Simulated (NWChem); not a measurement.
**HF/def2-TZVP run of CH4O (methanol)**

We compute energy and gradient of CH4O (methanol). 

The results are computed with NWChem 7.3.0.

**Experimental background.**

NIST CCCBDB quotes, for the gas: dipole moment 1.7 D.

The runs below are set against these values where they give the same quantity.

## Step 1: The system as given

The species is CH4O (6 atoms), meant as a singlet with charge 0. As SMILES, `CO`. The shape is that of a PBE0-D4/def2-TZVP optimisation.

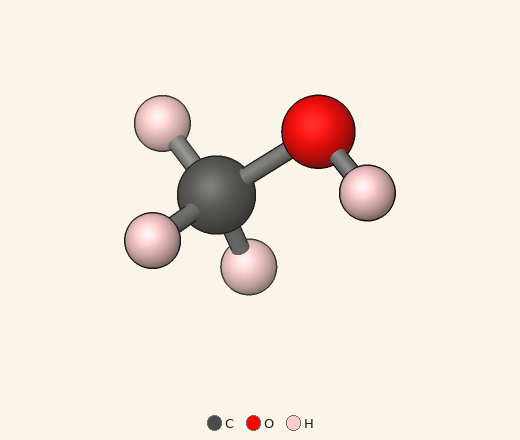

The structure, seen from a chosen angle (carbon dark grey, oxygen red, hydrogen pink).

## Step 2: Energy and gradient at HF/def2-TZVP

Input file input.nw:

```
start input
memory total 2200 mb

geometry units angstroms noautosym nocenter noautoz
  C     -0.088400    -0.207400    -0.275700
  O     -0.165000     0.316500     1.030100
  H     -0.864700    -0.968400    -0.360900
  H      0.878800    -0.683600    -0.479200
  H     -0.272700     0.554400    -1.043400
  H      0.512100     0.988500     1.129100
end

basis spherical bse
  * library def2-TZVP
end

scf
  thresh 1e-08
  maxiter 80
end

task scf gradient
```

Run with:

```
$ nwchem input.nw > input.out
```

Standard output:

```text
[...]
  functions       =    86
[...]
  wavefunction    = RHF
[...]
         Total SCF energy =   -115.092384764123
      One-electron energy =   -237.170494870271
      Two-electron energy =     81.620104569115
 Nuclear repulsion energy =     40.458005537033
        Time for solution =     11.8s
[...]
                         RHF ENERGY GRADIENTS
    atom               coordinates                        gradient
                 x          y          z           x          y          z
   1 C      -0.167052  -0.391929  -0.520997    0.002967   0.003126   0.000808
   2 O      -0.311805   0.598098   1.946607   -0.017166  -0.011954   0.008614
   3 H      -1.634046  -1.830011  -0.682002   -0.004704  -0.004612  -0.000490
   4 H       1.660691  -1.291817  -0.905557    0.005818  -0.003898  -0.002723
   5 H      -0.515328   1.047664  -1.971740   -0.001425   0.003891  -0.006271
   6 H       0.967729   1.867994   2.133690    0.014511   0.013447   0.000062
[...]
```

It took 17 s on 1 thread of Intel Xeon Platinum 8259CL at 2.50GHz (Skylake/Cascade Lake), shared host; peak memory 0.11 GiB.

## Step 3: What came out

At HF/def2-TZVP:

```
                quantity          value
            total energy  -115.09238 Eh
           dipole moment         1.81 D
             HOMO energy      -12.23 eV
             LUMO energy        3.74 eV
           HOMO–LUMO gap       15.97 eV
largest force on an atom     1.163 eV/Å
```

In words: The largest force is 1.16 eV/Å: the shape isn't a stationary point for this species at this level. The measured dipole moment is 1.70 D (NIST CCCBDB); the computed value is 0.11 D (7 %) too high.
